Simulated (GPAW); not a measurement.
# Cost against accuracy in the optics of GaAs

How far do the settings move the optical read-outs of GaAs?

Main program and level: GPAW 26.7.0; DFT, PBE, plane-wave PAW (GPAW data sets), scalar-relativistic, RPA, optical limit.

### 1. Starting point

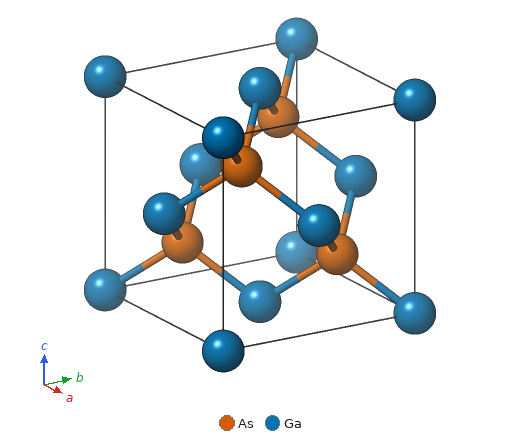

Start, viewed from a free direction; arsenic orange, gallium blue. This picture shows the conventional cell, with its axes. Bonds to atoms that aren't drawn are left out. Some periodic images of atoms are drawn too.

### 2. Ground state

First the ground state: is it a metal or has it a gap?

This step: DFT, PBE, plane-wave PAW (GPAW data sets), scalar-relativistic, ground state (GPAW 26.7.0).

The input, gs.py:

```python
from ase import Atoms
from ase.dft.bandgap import bandgap
from gpaw import GPAW, PW, FermiDirac

atoms = Atoms(['As', 'Ga'],
              cell=[[0.000000000000, 2.826850000000, 2.826850000000],
                    [2.826850000000, 0.000000000000, 2.826850000000],
                    [2.826850000000, 2.826850000000, 0.000000000000]],
              scaled_positions=[[0.750000000000, 0.750000000000, 0.750000000000],
                                [0.000000000000, 0.000000000000, 0.000000000000]],
              pbc=[True, True, True])
atoms.calc = GPAW(mode=PW(500), xc='PBE', kpts={'size': (7, 7, 7), 'gamma': True},
                  occupations=FermiDirac(0.05), maxiter=150, txt='gs.txt')
print('energy (eV)', atoms.get_potential_energy())
print('Fermi level (eV)', atoms.calc.get_fermi_level())
print('valence electrons', atoms.calc.get_number_of_electrons())
print('gap (eV)', bandgap(atoms.calc, output=None)[0])
print('direct gap (eV)', bandgap(atoms.calc, direct=True, output=None)[0])
atoms.calc.write('gs.gpw')
```

Run with:

```
OMP_NUM_THREADS=1 python gs.py
```

Numbers of over 12 decimals in the logs are rounded to 6 here.

The program printed:

```text
__  _  _
 | _ |_)|_||  |
 |__||  | ||/\| - 26.7.0

Versions:
  Python: 3.12.14
  ASE:    3.29.0
  Numpy:  2.5.5
  Scipy:  1.18.1
  Libxc:  7.0.0

Input parameters:
  mode=PW(ecut=500.0),
  kpts=MonkhorstPack(size=(7, 7, 7), gamma=True),
  maxiter=150,
  occupations=Occupations(name='fermi-dirac', width=0.05, fixmagmom=False),
  xc=XC(name='PBE')

Diagonalizing LCAO Hamiltonian
Converting LCAO to pw mode

[...]
|          1 |         4.924 |     1.997 |
|          2 |         4.924 |     1.997 |
[...]
|          6 |         8.695 |     0.000 |
|          7 |         8.695 |     0.000 |

Gap: 0.586 eV
Transition (v -> c):
  (s=0, k=0, n=3, [0.00, 0.00, 0.00]) -> (s=0, k=0, n=4, [0.00, 0.00, 0.00])
No difference between direct/indirect transitions

--- standard output ---
energy (eV) -8.223014
Fermi level (eV) 5.244616
valence electrons 8.0
gap (eV) 0.585943
direct gap (eV) 0.585943
[key lines of the parts left out:]
Converged in 8 steps
Free energy:      -8.223024
dipole moment: (-10.954578, -10.954578, -10.954578)  # |e|*Ang
```

Run time: 4.1 s. Hardware: 1 thread of Intel Xeon Platinum 8488C (Sapphire Rapids), shared host; peak memory 0.14 GiB.

Read-outs, printed or worked out from the files:

```
energy                 : -8.223 eV
Fermi energy           : 5.245 eV
gap on the k-mesh      : 0.5859 eV
direct gap on the mesh : 0.5859 eV
electrons              : 8
```

There is a gap, 0.59 eV on this mesh (points off the mesh can give less), so no carriers' term is needed.

### 3. Bands for the response

The response needs many more empty bands than the density does.

This step: DFT, PBE, plane-wave PAW (GPAW data sets), scalar-relativistic, bands at fixed density (GPAW 26.7.0).

The input, nscf.py:

```python
from ase.dft.bandgap import bandgap
from gpaw import GPAW, FermiDirac

calc = GPAW('gs.gpw').fixed_density(kpts={'size': (11, 11, 11), 'gamma': True}, nbands=33, convergence={'bands': 27},
                                    occupations=FermiDirac(0.001), txt='nscf.txt')
print('gap (eV)', bandgap(calc, output=None)[0])
print('direct gap (eV)', bandgap(calc, direct=True, output=None)[0])
print('top band over the Fermi level (eV)', min(calc.get_eigenvalues(kpt=k)[26] for k in range(len(calc.get_ibz_k_points()))) - calc.get_fermi_level())
calc.write('full.gpw', mode='all')
```

Run with:

```
OMP_NUM_THREADS=1 python nscf.py
```

The program printed:

```text
Diagonalizing LCAO Hamiltonian
Converting LCAO to pw mode
convergence criteria:
- Maximum integral of absolute [eigenst]ate change: 4e-08 eV^2 / valence electron
maximum number of iterations: 150

SCF iterations
|iter     |      energy | eigst |  dens |
|iter:   1||             | +3.50 |       |
|iter:   2||             | +1.74 |       |
|iter:   3||             | -0.46 |       |
[...]
|iter:   7||             | -6.54 |       |
|iter:   8||             | -7.35 |       |
|iter:   9||             | -8.04c|       |
SCF steps: 9
  __  _  _
 | _ |_)|_||  |
 |__||  | ||/\| - 26.7.0

Versions:
  Python: 3.12.14
  ASE:    3.29.0
  Numpy:  2.5.5
  Scipy:  1.18.1
  Libxc:  7.0.0

Input parameters:
  mode=PW(ecut=500.0),
  convergence={'bands': 27},
  gpts=array([21, 21, 21]),
  kpts=MonkhorstPack(size=(11, 11, 11), gamma=True),
  maxiter=150,
  nbands=33,
  occupations=Occupations(name='fermi-dirac', width=0.001, fixmagmom=False),
  parallel={},
  xc=XC(name='PBE')

--- standard output ---
gap (eV) 0.585943
direct gap (eV) 0.585943
top band over the Fermi level (eV) 27.531443
```

Wall time 27 s (1 thread); peak memory 0.19 GiB.

### 4. Dielectric function, RPA

Local fields let the induced charge screen the field inside the cell, which as a rule lowers ε, most along directions where the density is uneven.

This step: DFT, PBE, plane-wave PAW (GPAW data sets), scalar-relativistic, RPA, optical limit (GPAW 26.7.0).

The input, df.py:

```python
from gpaw.response.df import DielectricFunction

df = DielectricFunction('full.gpw', frequencies={'type': 'nonlinear', 'domega0': 0.03, 'omega2': 8},
                        ecut=50,
                        eta=0.15,
                        nbands=27,
                        txt='df.txt')
for direction in ['x']:
    df.get_dielectric_function(xc='RPA', direction=direction, filename=f'df_{direction}.csv')
```

Run with:

```
OMP_NUM_THREADS=1 python df.py
```

The program printed:

```text
Using integrator: PointIntegrator
NonLinearFrequencyDescriptor(from 0.000 to 46.201 eV, 455 points)
Nonperiodic BCs:  [False False False]
Using integrator: PointIntegrator
NonLinearFrequencyDescriptor(from 0.000 to 46.201 eV, 455 points)
Nonperiodic BCs:  [False False False]

Calculating chi0 body with:
    Ground state adapter containing:
    Number of spins: 1
    Number of kpoints: 1331
    Number of irreducible kpoints: 56
    Number of completely occupied states: 4
    Number of partially occupied states: 4

    Linear response parametrization:
    q_c: [0.0, 0.0, 0.0]
[...]
Calculating chi0 optical extensions with:
    Ground state adapter containing:
    Number of spins: 1
    Number of kpoints: 1331
    Number of irreducible kpoints: 56
    Number of completely occupied states: 4
    Number of partially occupied states: 4

    Linear response parametrization:
    Number of frequency points: 455
    Planewave cutoff: 50.0
    Number of bands: 27
    Number of planewaves: 27
    Broadening (eta): 0.15
Integrating chi0 head and wings.

Symmetries of q_c:
    Direct symmetries (Uq -> q): 24
    Indirect symmetries (TUq -> q): 24
In total 48 allowed symmetries.

56 groups of equivalent kpoints. 95.792637% reduction.

Integral kind: spectral function wings
```

The job ended after 4.1 s (1 thread; peak memory 0.22 GiB).

This step gave:

| Item | Value |
| --- | --- |
| electronic dielectric constant ε∞, mean over x, y and z (by symmetry where fewer were run) | 16.19 |

The Im ε, E ∥ x has structure finer than the step of the table below, so its rows give means over 0.5 eV, whole bins alone (the curve runs from 0 to 14.0 eV). Peaks (eV: height): 0.59: 7.84, 2.17: 16.3, 4.16: 24.3, 5.03: 16.9.

Sum at mesh points, not converged in k; values under the direct gap are tails of Lorentzian lines. Table of Im ε, E ∥ x by photon energy; means over each step:

```csv
photon energy (eV),"Im ε, E ∥ x"
0.5,4.67
1.0,1.87
1.5,4.00
2.0,9.69
2.5,9.75
3.0,10.8
3.5,10.5
4.0,19.5
4.5,12.8
5.0,14.6
5.5,8.49
6.0,6.15
6.5,5.04
7.0,4.77
7.5,2.88
8.0,2.45
8.5,1.96
9.0,1.93
9.5,1.88
10.0,1.32
10.5,1.17
11.0,1.10
11.5,0.858
12.0,0.709
12.5,0.608
13.0,0.513
13.5,0.456
```

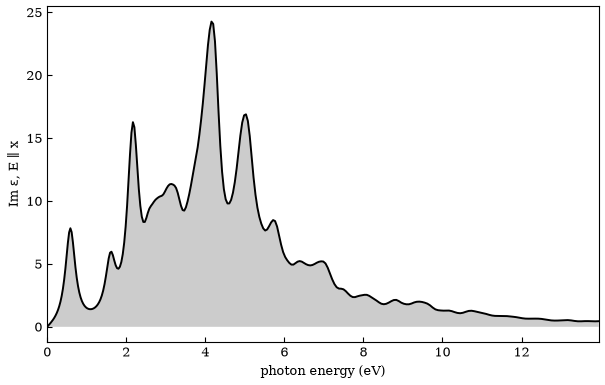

Im ε, E ∥ x against photon energy.

### 5. Scissors of 0.4 eV

A scissors shift moves all empty bands up rigidly, as a cheap stand-in for the quasiparticle correction.

Changes to df.py since step 4:

```diff
@@ -6,2 +6,3 @@
                         nbands=27,
+                        eshift=0.4,
                         txt='df.txt')
```

Run with:

```
OMP_NUM_THREADS=1 python df.py
```

The program printed:

```text
Using integrator: PointIntegrator
NonLinearFrequencyDescriptor(from 0.000 to 46.201 eV, 455 points)
Nonperiodic BCs:  [False False False]
Using integrator: PointIntegrator
NonLinearFrequencyDescriptor(from 0.000 to 46.201 eV, 455 points)
Nonperiodic BCs:  [False False False]

Calculating chi0 body with:
    Ground state adapter containing:
    Number of spins: 1
    Number of kpoints: 1331
    Number of irreducible kpoints: 56
    Number of completely occupied states: 4
    Number of partially occupied states: 4

    Linear response parametrization:
    q_c: [0.0, 0.0, 0.0]
[...]
Calculating chi0 optical extensions with:
    Ground state adapter containing:
    Number of spins: 1
    Number of kpoints: 1331
    Number of irreducible kpoints: 56
    Number of completely occupied states: 4
    Number of partially occupied states: 4

    Linear response parametrization:
    Number of frequency points: 455
    Planewave cutoff: 50.0
    Number of bands: 27
    Number of planewaves: 27
    Broadening (eta): 0.15
Integrating chi0 head and wings.

Symmetries of q_c:
    Direct symmetries (Uq -> q): 24
    Indirect symmetries (TUq -> q): 24
In total 48 allowed symmetries.

56 groups of equivalent kpoints. 95.792637% reduction.

Integral kind: spectral function wings
```

It took 4.1 s on 1 thread; peak memory 0.22 GiB.

Numbers from this step:

```
electronic dielectric constant ε∞, mean over x, y and z (by symmetry where fewer were run) : 13.55
```

The Im ε has structure finer than the step of the table below, so its rows give means over 1 eV, whole bins alone (the curve runs from 0 to 14.0 eV). Peaks (eV: height): base run 0.6: 7.84, 2.2: 16.3, 4.2: 24.3, 5.0: 16.9; scissors of 0.4 eV 1.0: 7.87, 2.6: 16.4, 4.6: 24.3, 5.4: 17.0.

The runs together. Table of Im ε by photon energy; means over each step:

```csv
photon energy (eV),base run,scissors of 0.4 eV
1,3.20,3.31
2,8.68,4.82
3,10.3,10.9
4,16.4,13.2
5,12.1,15.3
6,6.38,8.62
7,4.40,5.07
8,2.38,2.93
9,1.94,2.05
10,1.39,1.70
11,1.07,1.19
12,0.728,0.839
13,0.515,0.584
```

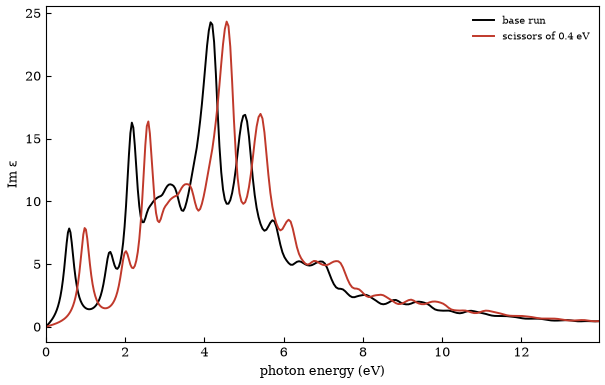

Im ε against photon energy.

ε∞ goes from 16.2 to 13.6, at about the same cost with the bands' step included (this step alone took 4.1 s, against 4.1 s).

### 6. Scissors of 0.8 eV

Changes to df.py since step 5:

```diff
@@ -6,3 +6,3 @@
                         nbands=27,
-                        eshift=0.4,
+                        eshift=0.8,
                         txt='df.txt')
```

Run with:

```
OMP_NUM_THREADS=1 python df.py
```

The program printed:

```text
Using integrator: PointIntegrator
NonLinearFrequencyDescriptor(from 0.000 to 46.201 eV, 455 points)
Nonperiodic BCs:  [False False False]
Using integrator: PointIntegrator
NonLinearFrequencyDescriptor(from 0.000 to 46.201 eV, 455 points)
Nonperiodic BCs:  [False False False]

Calculating chi0 body with:
    Ground state adapter containing:
    Number of spins: 1
    Number of kpoints: 1331
    Number of irreducible kpoints: 56
    Number of completely occupied states: 4
    Number of partially occupied states: 4

    Linear response parametrization:
    q_c: [0.0, 0.0, 0.0]
[...]
Calculating chi0 optical extensions with:
    Ground state adapter containing:
    Number of spins: 1
    Number of kpoints: 1331
    Number of irreducible kpoints: 56
    Number of completely occupied states: 4
    Number of partially occupied states: 4

    Linear response parametrization:
    Number of frequency points: 455
    Planewave cutoff: 50.0
    Number of bands: 27
    Number of planewaves: 27
    Broadening (eta): 0.15
Integrating chi0 head and wings.

Symmetries of q_c:
    Direct symmetries (Uq -> q): 24
    Indirect symmetries (TUq -> q): 24
In total 48 allowed symmetries.

56 groups of equivalent kpoints. 95.792637% reduction.

Integral kind: spectral function wings
```

Elapsed: 4.2 s, on 1 thread; peak memory 0.22 GiB.

Read-outs, printed or worked out from the files:

```
electronic dielectric constant ε∞, mean over x, y and z (by symmetry where fewer were run) : 11.95
main peak of Im epsilon, first axis                                                        : 4.968 eV
```

The Im ε has structure finer than the step of the table below, so its rows give means over 0.5 eV, whole bins alone (the curve runs from 0 to 14.0 eV). Peaks (eV: height): base run 0.59: 7.84, 2.17: 16.3, 4.16: 24.3, 5.03: 16.9; scissors of 0.8 eV 1.38: 7.98, 2.98: 16.4, 4.98: 24.4, 5.82: 17.0.

The runs together. Table of Im ε by photon energy; means over each step:

```csv
photon energy (eV),base run,scissors of 0.8 eV
0.5,4.67,0.275
1.0,1.87,1.60
1.5,4.00,4.86
2.0,9.69,1.92
2.5,9.75,5.23
3.0,10.8,11.8
3.5,10.5,9.80
4.0,19.5,10.8
4.5,12.8,12.7
5.0,14.6,20.0
5.5,8.49,12.0
6.0,6.15,12.7
6.5,5.04,7.85
7.0,4.77,5.29
7.5,2.88,5.08
8.0,2.45,4.04
8.5,1.96,2.62
9.0,1.93,2.32
9.5,1.88,2.00
10.0,1.32,1.92
10.5,1.17,1.68
11.0,1.10,1.24
11.5,0.858,1.22
12.0,0.709,0.981
12.5,0.608,0.833
13.0,0.513,0.672
13.5,0.456,0.559
```

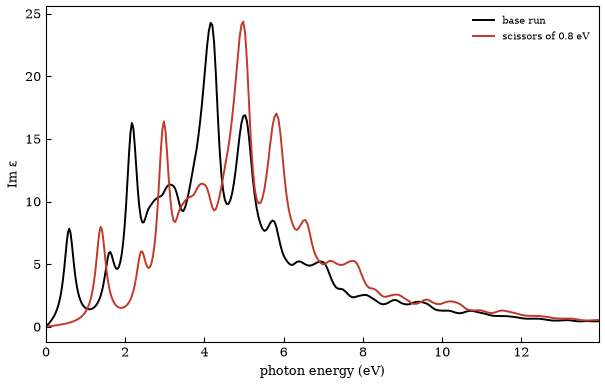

Im ε, plotted against photon energy.

ε∞ goes from 16.2 to 11.9, at about the same cost with the bands' step included (this step alone took 4.2 s, against 4.1 s).

### 7. Scissors of 1.2 eV

Changes to df.py since step 6:

```diff
@@ -6,3 +6,3 @@
                         nbands=27,
-                        eshift=0.8,
+                        eshift=1.2,
                         txt='df.txt')
```

Run with:

```
OMP_NUM_THREADS=1 python df.py
```

The program printed:

```text
Using integrator: PointIntegrator
NonLinearFrequencyDescriptor(from 0.000 to 46.201 eV, 455 points)
Nonperiodic BCs:  [False False False]
Using integrator: PointIntegrator
NonLinearFrequencyDescriptor(from 0.000 to 46.201 eV, 455 points)
Nonperiodic BCs:  [False False False]

Calculating chi0 body with:
    Ground state adapter containing:
    Number of spins: 1
    Number of kpoints: 1331
    Number of irreducible kpoints: 56
    Number of completely occupied states: 4
    Number of partially occupied states: 4

    Linear response parametrization:
    q_c: [0.0, 0.0, 0.0]
[...]
Calculating chi0 optical extensions with:
    Ground state adapter containing:
    Number of spins: 1
    Number of kpoints: 1331
    Number of irreducible kpoints: 56
    Number of completely occupied states: 4
    Number of partially occupied states: 4

    Linear response parametrization:
    Number of frequency points: 455
    Planewave cutoff: 50.0
    Number of bands: 27
    Number of planewaves: 27
    Broadening (eta): 0.15
Integrating chi0 head and wings.

Symmetries of q_c:
    Direct symmetries (Uq -> q): 24
    Indirect symmetries (TUq -> q): 24
In total 48 allowed symmetries.

56 groups of equivalent kpoints. 95.792637% reduction.

Integral kind: spectral function wings
```

The job ended after 4.5 s (1 thread; peak memory 0.22 GiB).

Read-outs, printed or worked out from the files:

- electronic dielectric constant ε∞, mean over x, y and z (by symmetry where fewer were run): 10.82
- main peak of Im epsilon, first axis: 5.367 eV

The Im ε has structure finer than the step of the table below, so its rows give means over 1 eV, whole bins alone (the curve runs from 0 to 14.0 eV). Peaks (eV: height): base run 0.6: 7.84, 2.2: 16.3, 4.2: 24.3, 5.0: 16.9; scissors of 1.2 eV 1.8: 7.87, 3.4: 16.4, 5.4: 24.4, 6.2: 17.0.

The runs together. Table of Im ε by photon energy; means over each step:

```csv
photon energy (eV),base run,scissors of 1.2 eV
1,3.20,0.559
2,8.68,3.48
3,10.3,7.51
4,16.4,10.3
5,12.1,15.6
6,6.38,13.3
7,4.40,7.13
8,2.38,4.90
9,1.94,2.65
10,1.39,1.97
11,1.07,1.60
12,0.728,1.15
13,0.515,0.792
```

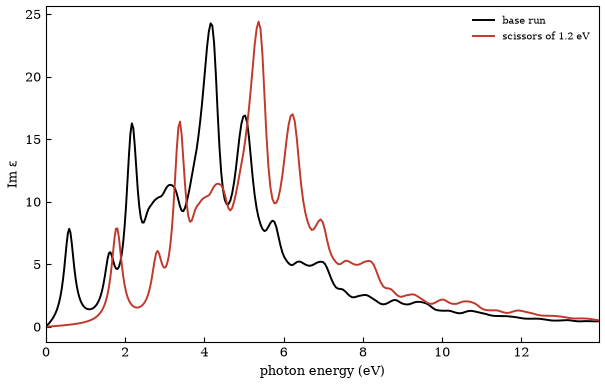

Im ε, plotted against photon energy.

ε∞ goes from 16.2 to 10.8, at about the same cost with the bands' step included (this step alone took 4.5 s, against 4.1 s).

### 8. Scissors of 1.6 eV

The gap is opened by hand; the transitions move up and the static response falls.

Changes to df.py since step 7:

```diff
@@ -6,3 +6,3 @@
                         nbands=27,
-                        eshift=1.2,
+                        eshift=1.6,
                         txt='df.txt')
```

Run with:

```
OMP_NUM_THREADS=1 python df.py
```

The program printed:

```text
Using integrator: PointIntegrator
NonLinearFrequencyDescriptor(from 0.000 to 46.201 eV, 455 points)
Nonperiodic BCs:  [False False False]
Using integrator: PointIntegrator
NonLinearFrequencyDescriptor(from 0.000 to 46.201 eV, 455 points)
Nonperiodic BCs:  [False False False]

Calculating chi0 body with:
    Ground state adapter containing:
    Number of spins: 1
    Number of kpoints: 1331
    Number of irreducible kpoints: 56
    Number of completely occupied states: 4
    Number of partially occupied states: 4

    Linear response parametrization:
    q_c: [0.0, 0.0, 0.0]
[...]
Calculating chi0 optical extensions with:
    Ground state adapter containing:
    Number of spins: 1
    Number of kpoints: 1331
    Number of irreducible kpoints: 56
    Number of completely occupied states: 4
    Number of partially occupied states: 4

    Linear response parametrization:
    Number of frequency points: 455
    Planewave cutoff: 50.0
    Number of bands: 27
    Number of planewaves: 27
    Broadening (eta): 0.15
Integrating chi0 head and wings.

Symmetries of q_c:
    Direct symmetries (Uq -> q): 24
    Indirect symmetries (TUq -> q): 24
In total 48 allowed symmetries.

56 groups of equivalent kpoints. 95.792637% reduction.

Integral kind: spectral function wings
```

Run time: 4.1 s. Hardware: 1 thread; peak memory 0.22 GiB.

This step gave:

- electronic dielectric constant ε∞, mean over x, y and z (by symmetry where fewer were run): 9.941
- main peak of Im epsilon, first axis: 5.766 eV

(Part 1 of 2 ends here.)

[Machine, clock and banner lines and Python warnings are left out of the logs.]

[Logs are printed without paths, hosts, clocks, repeated set-up lines and the standing remarks that a program may print on its own settings, such as how far it seeks lower states.]

[Hosts, paths, dates, database ids (printed as entryN), source tags and the programs' standing remarks are cut or masked in the printed files.]
